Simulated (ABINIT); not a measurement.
# LiTaO3 (R3c): G0W0 with ABINIT, start to end

How does a plane-wave GW calculation on LiTaO3 (R3c) run from the first input to the gap?

Main program and level: ABINIT 10.8.3; PBE and many-body steps on it, plane waves.

## 1. The starting structure

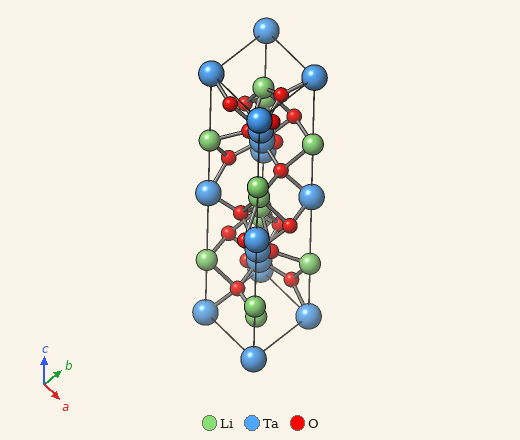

The cell as given, slightly off an axis (lithium green, tantalum blue, oxygen red). This picture shows the conventional cell, with its axes. Bonds to atoms that aren't drawn are left out. Some periodic images of atoms are drawn too.

The cell and positions come from the Crystallography Open Database and are kept as given unless a step says otherwise. Spin-orbit coupling is left out unless a step names it.

## 2. Ground state

This step: ABINIT 10.8.3; DFT, PBE, plane waves, norm-conserving pseudopotentials.

The ground-state density comes first.

run.abi reads:

```
acell 3*1.0 Angstrom
rprim 
  2.576999999999 1.487831643701 4.594333333300
  -2.576999999999 1.487831643701 4.594333333300
  -0.000000000000 -2.975663287402 4.594333333300
ntypat 3
znucl 3 73 8
natom 10
typat 1 1 2 2 3 3 3 3 3 3
xred 
  0.280800000000 0.280800000000 0.280800000000
  0.780800000000 0.780800000000 0.780800000000
  0.000900000000 0.000900000000 0.000900000000
  0.500900000000 0.500900000000 0.500900000000
  0.119270000000 0.363700000000 0.726430000000
  0.726430000000 0.119270000000 0.363700000000
  0.363700000000 0.726430000000 0.119270000000
  0.226430000000 0.863700000000 0.619270000000
  0.863700000000 0.619270000000 0.226430000000
  0.619270000000 0.226430000000 0.863700000000
pp_dirpath "pseudos"
pseudos "Li.upf, Ta.upf, O.upf"
ecut 36
ngkpt 6 6 6
nshiftk 1
shiftk 0 0 0
kptopt 1
chksymbreak 0
nband 43
occopt 1
tolvrs 1e-10
nstep 60
prtwf 0
optforces 0
optstress 0
indata_prefix "in"
outdata_prefix "out"
tmpdata_prefix "tmp"
```

Started as:

```sh
$ OMP_NUM_THREADS=1 mpirun -n 4 abinit run.abi > log
```

Numbers of over 12 decimals in the logs are rounded to 6 here.

Output:

```text
.Version 10.8.3 of ABINIT. v10.8.2 released Aug 2026.

 Symmetries : space group R3 c (#161); Bravais hR (rhombohedral)
================================================================================
 Values of the parameters that define the memory need of the present run
     intxc =       0    ionmov =       0      iscf =       7    lmnmax =       8
     lnmax =       8     mgfft =      60  mpssoang =       4    mqgrid =    3001
     natom =      10  nloc_mem =       1    nspden =       1   nspinor =       1
    nsppol =       1      nsym =       6    n1xccc =    2501    ntypat =       3
    occopt =       1   xclevel =       2
-    mband =          43        mffmem =           1         mkmem =           8
       mpw =        7382          nfft =      216000          nkpt =          32
================================================================================
  Rough estimation (10% accuracy) of disk space for files :
================================================================================

--------------------------------------------------------------------------------
------------- Echo of variables that govern the present computation ------------
--------------------------------------------------------------------------------
 -outvars: echo values of preprocessed input variables --------
            acell      1.8897261259E+00  1.8897261259E+00  1.8897261259E+00 Bohr

      chksymbreak           0
             ecut      3.60000000E+01 Hartree
-          fftalg         312

              ixc     -101130
              kpt      0.00000000E+00  0.00000000E+00  0.00000000E+00
                       1.66666667E-01  0.00000000E+00  0.00000000E+00
                       3.33333333E-01  0.00000000E+00  0.00000000E+00
                       5.00000000E-01  0.00000000E+00  0.00000000E+00
                       1.66666667E-01  1.66666667E-01  0.00000000E+00
                       3.33333333E-01  1.66666667E-01  0.00000000E+00
                       5.00000000E-01  1.66666667E-01  0.00000000E+00
                      -3.33333333E-01  1.66666667E-01  0.00000000E+00
                      -1.66666667E-01  1.66666667E-01  0.00000000E+00
   [... 21 further rows ...]
                      -3.33333333E-01  5.00000000E-01  3.33333333E-01
                       5.00000000E-01  5.00000000E-01  5.00000000E-01
         kptrlatt        6    0    0      0    6    0      0    0    6
          kptrlen      5.84378907E+01
P           mkmem           8
            natom          10
            nband          43
            ngfft          60      60      60
             nkpt          32
            nstep          60
             nsym           6
           ntypat           3
              occ      2.000000  2.000000  2.000000  2.000000  2.000000  2.000000
                       2.000000  2.000000  2.000000  2.000000  2.000000  2.000000
                       2.000000  2.000000  2.000000  2.000000  2.000000  2.000000
                       2.000000  2.000000  2.000000  2.000000  2.000000  2.000000
                       2.000000  2.000000  2.000000  2.000000  2.000000  2.000000
                       2.000000  2.000000  2.000000  2.000000  0.000000  0.000000
                       0.000000  0.000000  0.000000  0.000000  0.000000  0.000000
                       0.000000
        optforces           0
        optstress           0
            prtwf           0
            rprim      2.5770000000E+00  1.4878316437E+00  4.5943333333E+00
[...]
spgroup         161

           tolvrs      1.00000000E-10

             xred      2.8080000000E-01  2.8080000000E-01  2.8080000000E-01
[...]
znucl        3.00000   73.00000    8.00000

================================================================================

 chkinp: Checking input parameters for consistency.

================================================================================
== DATASET  1 ==================================================================
-   mpi_nproc: 4, omp_nthreads: 1 (-1 if OMP is not activated)

--- !DatasetInfo
iteration_state: {dtset: 1, }
dimensions: {natom: 10, nkpt: 32, mband: 43, nsppol: 1, nspinor: 1, nspden: 1, mpw: 7382, }
cutoff_energies: {ecut:  36.0, pawecutdg:  -1.0, }
electrons: {nelect:   6.80000000E+01, charge:   0.00000000E+00, occopt:   1.00000000E+00, tsmear:   1.00000000E-02, }

 Real(R)+Recip(G) space primitive vectors, cartesian coordinates (Bohr,Bohr^-1):
 R(1)=  4.8698242  2.8115943  8.6820317  G(1)=  0.1026731  0.0592783  0.0383935
 R(2)= -4.8698242  2.8115943  8.6820317  G(2)= -0.1026731  0.0592783  0.0383935
 R(3)=  0.0000000 -5.6231887  8.6820317  G(3)=  0.0000000 -0.1185567  0.0383935
 Unit cell volume ucvol=  7.1324472E+02 bohr^3
 Angles (23,13,12)=  5.61709503E+01  5.61709503E+01  5.61709503E+01 degrees

 getcut: wavevector=  0.0000  0.0000  0.0000  ngfft=  60  60  60
         ecut(hartree)=     36.000   => boxcut(ratio)=   2.14780

--- Pseudopotential description ------------------------------------------------
- Li Generated using ONCVPSP code by D. R. Hamann
-  3.00000   3.00000  171031                  znucl, zion, pspdat
12 -101130 1 -1 1944                          pspcod,pspxc,lmax,lloc,mmax
     nproj     2     2     0     0
  pspatm : epsatm=    2.74360059
         --- l  ekb(1:nproj) -->
[...]
-  8.00000   6.00000  171031                  znucl, zion, pspdat
12 -101130 2 -1 936                           pspcod,pspxc,lmax,lloc,mmax
     nproj     2     2     1     0
  pspatm : epsatm=    6.19545534
         --- l  ekb(1:nproj) -->
[...]
2   -1.331955
 pspatm: atomic psp has been read  and splines computed

   5.85019144E+03                                ecore*ucvol(ha*bohr**3)
--------------------------------------------------------------------------------

_setup2: Arith. and geom. avg. npw (full set) are    7358.431    7358.424

================================================================================

--- !BeginCycle
iteration_state: {dtset: 1, }
solver: {iscf: 7, nstep: 60, nline: 4, wfoptalg: 0, }
tolerances: {tolvrs: 1.00E-10, }

     iter   Etot(hartree)      deltaE(h)  residm     vres2
 ETOT  1  -243.32958828325    -2.433E+02 9.424E-02 4.423E+03
 ETOT  2  -241.76507740342     1.565E+00 4.216E-02 1.191E+04
 ETOT  3  -244.32742239470    -2.562E+00 1.500E-02 2.431E+02
 ETOT  4  -244.34856363164    -2.114E-02 7.805E-03 1.084E+02
 ETOT  5  -244.35851623285    -9.953E-03 4.360E-03 1.219E+01
 ETOT  6  -244.36108827309    -2.572E-03 4.839E-03 4.740E-01
 ETOT  7  -244.36115400725    -6.573E-05 1.219E-02 2.571E-02
 ETOT  8  -244.36115986020    -5.853E-06 8.974E-03 1.600E-03
 ETOT  9  -244.36116003120    -1.710E-07 3.438E-03 4.491E-05
 ETOT 10  -244.36116003921    -8.008E-09 8.870E-04 5.038E-06
 ETOT 11  -244.36116003985    -6.428E-10 4.850E-04 1.460E-07
 ETOT 12  -244.36116003986    -8.782E-12 3.536E-04 4.056E-09
 ETOT 13  -244.36116003985     4.775E-12 1.982E-04 5.121E-11

 At SCF step   13       vres2   =  5.12E-11 < tolvrs=  1.00E-10 =>converged.

--- !ResultsGS
iteration_state: {dtset: 1, }
comment   : Summary of ground state results
lattice_vectors:
- [  4.8698242,   2.8115943,   8.6820317, ]
- [ -4.8698242,   2.8115943,   8.6820317, ]
- [ -0.0000000,  -5.6231887,   8.6820317, ]
lattice_lengths: [  10.34398,   10.34398,   10.34398, ]
lattice_angles: [ 56.171,  56.171,  56.171, ] # degrees, (23, 13, 12)
lattice_volume:   7.1324472E+02
convergence: {deltae:  4.775E-12, res2:  5.121E-11, residm:  1.982E-04, diffor:  0.000E+00, }
etotal    :  -2.44361160E+02
entropy   :   0.00000000E+00
fermie    :   1.58381144E-01
cartesian_stress_tensor: null
pressure_GPa: null
xred      :
- [  2.8080E-01,   2.8080E-01,   2.8080E-01, Li]
- [  7.8080E-01,   7.8080E-01,   7.8080E-01, Li]
- [  9.0000E-04,   9.0000E-04,   9.0000E-04, Ta]
- [  5.0090E-01,   5.0090E-01,   5.0090E-01, Ta]
- [  1.1927E-01,   3.6370E-01,   7.2643E-01,  O]
- [  7.2643E-01,   1.1927E-01,   3.6370E-01,  O]
- [  3.6370E-01,   7.2643E-01,   1.1927E-01,  O]
- [  2.2643E-01,   8.6370E-01,   6.1927E-01,  O]
- [  8.6370E-01,   6.1927E-01,   2.2643E-01,  O]
- [  6.1927E-01,   2.2643E-01,   8.6370E-01,  O]
cartesian_forces: null
force_length_stats: {min: null, max: null, mean: null, }

 Integrated electronic density in atomic spheres:
 ------------------------------------------------
 Atom  Sphere_radius  Integrated_density
[...]
================================================================================

 ----iterations are completed or convergence reached----

 Mean square residual over all n,k,spin=   49.301E-08; max=  19.815E-05
 reduced coordinates (array xred) for   10 atoms
[...]
0.363700000000      0.726430000000      0.119270000000
       0.226430000000      0.863700000000      0.619270000000
       0.863700000000      0.619270000000      0.226430000000
       0.619270000000      0.226430000000      0.863700000000
 rms dE/dt=  0.0000E+00; max dE/dt=  0.0000E+00; dE/dt below (all hartree)
    1       0.000000000000      0.000000000000      0.000000000000
    2       0.000000000000      0.000000000000      0.000000000000
    3       0.000000000000      0.000000000000      0.000000000000
    4       0.000000000000      0.000000000000      0.000000000000
    5       0.000000000000      0.000000000000      0.000000000000
    6       0.000000000000      0.000000000000      0.000000000000
    7       0.000000000000      0.000000000000      0.000000000000
    8       0.000000000000      0.000000000000      0.000000000000
    9       0.000000000000      0.000000000000      0.000000000000
   10       0.000000000000      0.000000000000      0.000000000000

 cartesian coordinates (angstrom) at end:
[...]
6      1.564651     0.176010     5.556387
    7     -0.934755     1.267023     5.556387
    8     -1.642245    -0.220809     7.853553
    9      0.629896     1.532630     7.853553
   10      1.012349    -1.311821     7.853553
 length scales=  1.889726125908  1.889726125908  1.889726125908 bohr
              =  1.000000000000  1.000000000000  1.000000000000 angstroms
 prteigrs : about to open file out_EIG
 Fermi (or HOMO) energy (hartree) =   0.15838   Average Vxc (hartree)=  -0.40482
 Eigenvalues (hartree) for nkpt=  32  k points:
 kpt#   1, nband= 43, wtk=  0.00463, kpt=  0.0000  0.0000  0.0000 (reduced coord)
  -2.30126   -2.30110   -1.40782   -1.40772   -1.07567   -1.07567   -1.07447   -1.07149
  -1.07149   -1.06957   -0.47852   -0.44571   -0.44571   -0.40984   -0.40433   -0.40433
  -0.01471   -0.01263   -0.01263    0.00109    0.00109    0.01163    0.07386    0.07386
   0.08025    0.11075    0.13023    0.13377    0.13377    0.14047    0.14047    0.14473
   0.15764    0.15764    0.30279    0.30279    0.31527    0.37741    0.37741    0.39748
   0.41669    0.48910    0.48912
 prteigrs : prtvol=0 or 1, do not print more k-points.

--- !EnergyTerms
iteration_state     : {dtset: 1, }
comment             : Components of total free energy in Hartree
kinetic             :  1.11117725473594E+02
hartree             :  5.24055028433404E+01
xc                  : -5.82054013775700E+01
Ewald energy        : -1.64799577323242E+02
psp_core            :  8.20222190936656E+00
local_psp           : -1.77684031923953E+02
non_local_psp       : -1.53975996413882E+01
total_energy        : -2.44361160039853E+02
total_energy_eV     : -6.64940590936041E+03
band_energy         : -3.01051285497083E+01

== END DATASET(S) ==============================================================
================================================================================

 -outvars: echo values of variables after computation  --------
           etotal     -2.4436116004E+02
            nband          43
             nkpt          32
          spgroup         161
 [... the other variables as echoed above ...]

 Calculation completed.
```

Elapsed: 3.3 min, on 4 MPI ranks of Arm Neoverse V1, shared host; peak memory 0.66 GiB.

This step gave:

```yaml
total_energy: -6649.4059 eV
gap: 3.930 eV
k_of_the_valence_top: 0.1667, 0.1667, 0.1667
k_of_the_conduction_bottom: 0, 0, 0
least_direct_gap: 3.950 eV
```

The gap is indirect, with the least direct gap 0.02 eV higher.

[end of part 1 of 3]

[Paths, hosts, dates, memory and timing lines, banners, echoed tables and standing remarks are left out of the program output.]

[Logs are printed without paths, hosts, clocks, repeated set-up lines and the standing remarks that a program may print on its own settings, such as how far it seeks lower states.]

[Runs of the session that timed out or met a known fault of the program may be left out.]

[Hosts, paths, dates, database ids (printed as entryN), source tags and the programs' standing remarks are cut or masked in the printed files.]

[G0W0 gaps are taken among the corrected bands and points alone; a level outside them can change the order at an edge.]

[Where the unnamed code stands beside ABINIT at settings called matched, ABINIT's density can come from a denser mesh and the files from another edition; pairs whose starting gaps differed by over 0.03 eV were left out, so agreement reads better than it is.]
